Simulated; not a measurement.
## Geometry relaxation, with input and output: H₂O

H₂O, computed with RKS PBE0-D4/def2-TZVP.

Figures and captions count atoms from 1; the log counts them from 0 in places.

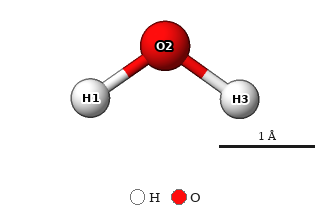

**Figure 1.** The structure as given in the input (ball-and-stick view, seen at a tilt; atoms are numbered from 1 in the order of the input). Bond lengths as drawn: H–O 0.97 Å.

Input file
```yaml
crystal:
  periodic: [false, false, false]
  atoms:
    - {symbol: H, position_ang: [1.663823, -2.044641, -0.019592]}
    - {symbol: O, position_ang: [0.854238, -2.070767, 0.508535]}
    - {symbol: H, position_ang: [0.422853, -2.926782, 0.393685]}
basis:
  gaussian: {orbitals: def2-TZVP}
hamiltonian: {xc: pbe0, dispersion: d4}
relax: {f_tol: 0.005, max_steps: 200}
```

Run on 4 CPU threads, shared host.

Run as:
```bash
dft run in.yaml --threads 4 --pin off --events-out ev --progress --plain --max-ram 46080MiB --backend cpu
```

Output
```
Functional definition: PBE0
  name "PBE0"
  cite "Adamo & Barone, J. Chem. Phys. 110, 6158 (1999) doi:10.1063/1.478522"
  cite "Perdew, Burke & Ernzerhof, Phys. Rev. Lett. 77, 3865 (1996) doi:10.1103/PhysRevLett.77.3865"
  parent pbe
  parameter a = 0.25
  parameter kappa = 0.804
  parameter beta = 0.06672455060314922
  exchange = (1 - a)*pbe_x(kappa = kappa, mu = beta*pi^2/3) + a*exact_x
  correlation = pbe_c(beta = beta)
239 factors; their error is unknown
mean field evaluation 1: about -2074.3930 eV, gradient 5.0e1 eV
mean field evaluation 2: about -2069.5060 eV, gradient 7.3e1 eV
mean field evaluation 4: about -2078.3131 eV, gradient 1.7e-1 eV
mean field evaluation 8: about -2078.3169 eV, gradient 2.5e-1 eV
mean field -2078.31696759 eV, -76.3767398250 hartree, gradient 1.4e-5 eV, S^2 0.000000; 0 other end points of the search recorded, 0 dependent functions left out
the calculation of the forces begins
reference -2078.31698156 eV, -76.3767403383 hartree; 5, 5 occupied and 38, 38 virtual orbitals, 239 factors
relax step   1: F+E_penalty+E_count = -2078.32121916 eV  Δ(F+E_penalty+E_count) = +0.000e0 eV  max|allowed force component| = 4.778e-1 eV/Å  Δτ_max = 0.0000 Å  (23 SCF iters, accepted)
these checks for a lower state are left out or cut short: starts, cluster_reference, orbital_swaps, neighbouring_geometries, increment
239 factors; their error is unknown
mean field evaluation 16: about -2078.3241 eV, gradient 1.0e0 eV
mean field -2078.32943276 eV, -76.3771979118 hartree, gradient 1.2e-5 eV, S^2 0.000000; 0 other end points of the search recorded, 0 dependent functions left out
the calculation of the forces begins
reference -2078.32944666 eV, -76.3771984226 hartree; 5, 5 occupied and 38, 38 virtual orbitals, 239 factors
relax step   2: F+E_penalty+E_count = -2078.33367479 eV  Δ(F+E_penalty+E_count) = -1.246e-2 eV  max|allowed force component| = 1.704e-1 eV/Å  Δτ_max = 0.0158 Å  (27 SCF iters, accepted)
these checks for a lower state are left out or cut short: starts, cluster_reference, orbital_swaps, neighbouring_geometries, increment
239 factors; their error is unknown
mean field -2078.33300796 eV, -76.3773292978 hartree, gradient 1.2e-5 eV, S^2 0.000000; 0 other end points of the search recorded, 0 dependent functions left out
the calculation of the forces begins
reference -2078.33302193 eV, -76.3773298114 hartree; 5, 5 occupied and 38, 38 virtual orbitals, 239 factors
relax step   3: F+E_penalty+E_count = -2078.33725969 eV  Δ(F+E_penalty+E_count) = -3.585e-3 eV  max|allowed force component| = 5.200e-2 eV/Å  Δτ_max = 0.0121 Å  (25 SCF iters, accepted)
these checks for a lower state are left out or cut short: starts, cluster_reference, orbital_swaps, neighbouring_geometries, increment
239 factors; their error is unknown
mean field evaluation 32: about -2078.3294 eV, gradient 2.9e-1 eV
mean field -2078.33307679 eV, -76.3773318272 hartree, gradient 1.2e-5 eV, S^2 0.000000; 0 other end points of the search recorded, 0 dependent functions left out
the calculation of the forces begins
reference -2078.33309079 eV, -76.3773323419 hartree; 5, 5 occupied and 38, 38 virtual orbitals, 239 factors
relax step   4: F+E_penalty+E_count = -2078.33733263 eV  Δ(F+E_penalty+E_count) = -7.294e-5 eV  max|allowed force component| = 2.563e-4 eV/Å  Δτ_max = 0.0016 Å  (27 SCF iters, accepted)
```

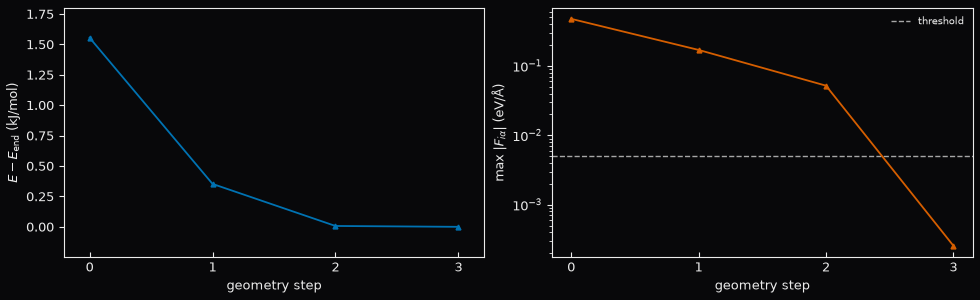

**Figure 2.** Progress of the relaxation, step by step (the first geometry is step 0 here and step 1 in the log).

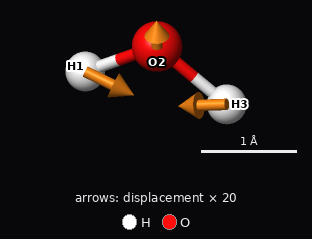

**Figure 3.** The starting structure with the displacements as orange arrows, magnified 20 times (ball-and-stick view, seen at a tilt). The two geometries are laid on each other by the best rigid fit. The energy falls by 1.55 kJ/mol in 3 geometry steps. The largest force component goes from 0.48 to 0.00026 eV/Å. The largest moves after the best rigid fit, 0.029 Å, are those of H1 and H3. Largest moves by element: H 0.029 Å, O 0.017 Å. Among the contacts that change: H1–O2 0.967 → 0.960 Å. Among the angles that change: H1–O2–H3 109.5° → 105.1°. (Atoms are counted from 1 in the order of the input.)

```
239 factors; their error is unknown
mean field -2078.33307679 eV, -76.3773318272 hartree, gradient 1.2e-5 eV, S^2 0.000000; 1 other end points of the search recorded, 0 dependent functions left out
the calculation of the forces begins
reference -2078.33309079 eV, -76.3773323419 hartree; 5, 5 occupied and 38, 38 virtual orbitals, 239 factors
Total energy: -2078.33734663 eV, -76.3774887412 hartree
Atom 0 at     1.645007    -2.066316    -0.017231 Å, force     0.000045     0.000157     0.000044 eV/Å
Atom 1 at     0.848832    -2.057625     0.518328 Å, force     0.000055    -0.000256    -0.000157 eV/Å
Atom 2 at     0.447075    -2.918250     0.381531 Å, force    -0.000100     0.000099     0.000113 eV/Å
Dipole moment:     0.145432    -0.320538    -0.247914 e Å
```

Trajectory as extended XYZ (Å, eV, eV/Å), 4 frames, from step=1 to step=4
```
3
Properties=species:S:1:pos:R:3:forces:R:3 step=1 energy=-2078.32122
H     1.6638   -2.0446   -0.0196   -0.4778  -0.3352   0.1613
O     0.8542   -2.0708    0.5085    0.0386   0.0635   0.0041
H     0.4229   -2.9268    0.3937    0.4393   0.2716  -0.1654
3
Properties=species:S:1:pos:R:3:forces:R:3 step=2 energy=-2078.33367
H     1.6527   -2.0556   -0.0173   -0.0949  -0.1696  -0.0165
O     0.8524   -2.0657    0.5122   -0.0623   0.1704   0.1218
H     0.4359   -2.9209    0.3878    0.1573  -0.0007  -0.1053
3
Properties=species:S:1:pos:R:3:forces:R:3 step=3 energy=-2078.33726
H     1.6454   -2.0653   -0.0170    0.0266  -0.0180  -0.0262
O     0.8494   -2.0588    0.5174   -0.0272   0.0520   0.0426
H     0.4462   -2.9181    0.3822    0.0006  -0.0340  -0.0164
3
Properties=species:S:1:pos:R:3:forces:R:3 step=4 energy=-2078.33733
H     1.6450   -2.0663   -0.0172    0.0000   0.0002   0.0000
O     0.8488   -2.0576    0.5183    0.0001  -0.0003  -0.0002
H     0.4471   -2.9183    0.3815   -0.0001   0.0001   0.0001
```

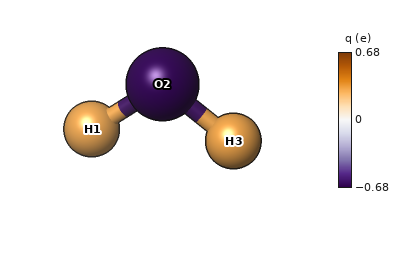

**Figure 4.** Mulliken charges, as the colour of each atom (ball-and-stick view, seen at a tilt; atoms are numbered from 1 in the order of the input; Mulliken charges depend strongly on the basis). By element: H +0.32 and O −0.65 e.

Results in brief

| quantity | value |
| --- | --- |
| outcome | converged |
| total energy | −2078.3373 eV |
| mean-field energy | −2078.3331 eV |
| dispersion energy | −0.0043 eV |
| SCF solution under orbital rotations | stable |
| largest force (length of the vector) at the end | under 0.001 eV/Å |
| dipole moment | 2.07 D |
| wall time | 0.61 s (CPU time 1.4 s) |
| peak memory | 0.73 GiB |

Hardware used: 4 threads of AMD EPYC 7R13. The machine was shared with other jobs. The program was a development build.
